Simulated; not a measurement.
# Band structure of CsCl

CsCl (space group Pm3̄m, No. 221), a = 4.123 Å. These bands were taken from a PBEsol calculation by the program (a plane-wave cutoff of 789 eV and 6 × 6 × 6 k-points). Dots are the computed points. Zero is the top of the valence band.

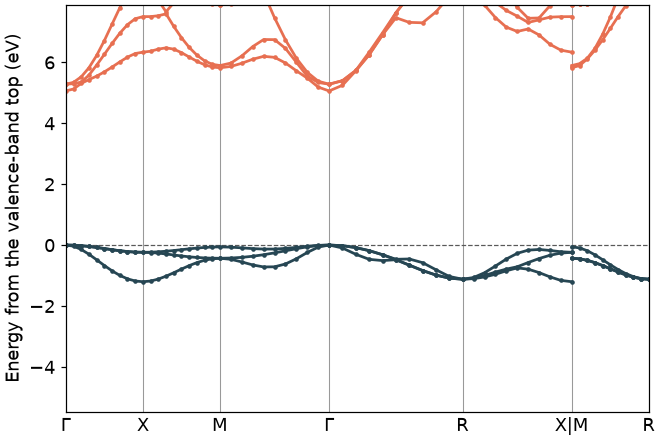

Both band edges lie at Γ on this path. The gap is 5.06 eV and direct on this path, to within 0.01 eV. The top valence bands (3 of them) reach down to −1.2 eV. Gaps from PBEsol tend to fall short of measured ones, often by a third or more. Spin–orbit coupling isn't included.

| point | highest filled (eV) | lowest empty (eV) | difference (eV) |
| --- | --- | --- | --- |
| Γ | 0.00 | 5.06 | 5.06 |
| X | −0.24 | 6.33 | 6.57 |
| M | −0.06 | 5.82 | 5.88 |
| R | −1.12 | 8.42 | 9.55 |

Some of these levels lie outside the frame of the plot.

The run (SCF, optical response and bands, PBEsol, CsCl, 2 atoms, k-mesh 6×6×6, cutoff 789.1 eV, dense mesh 8×8×8) took 6.7 s on 4 threads of Intel Xeon Platinum 8375C at 2.90GHz (Ice Lake), shared host.
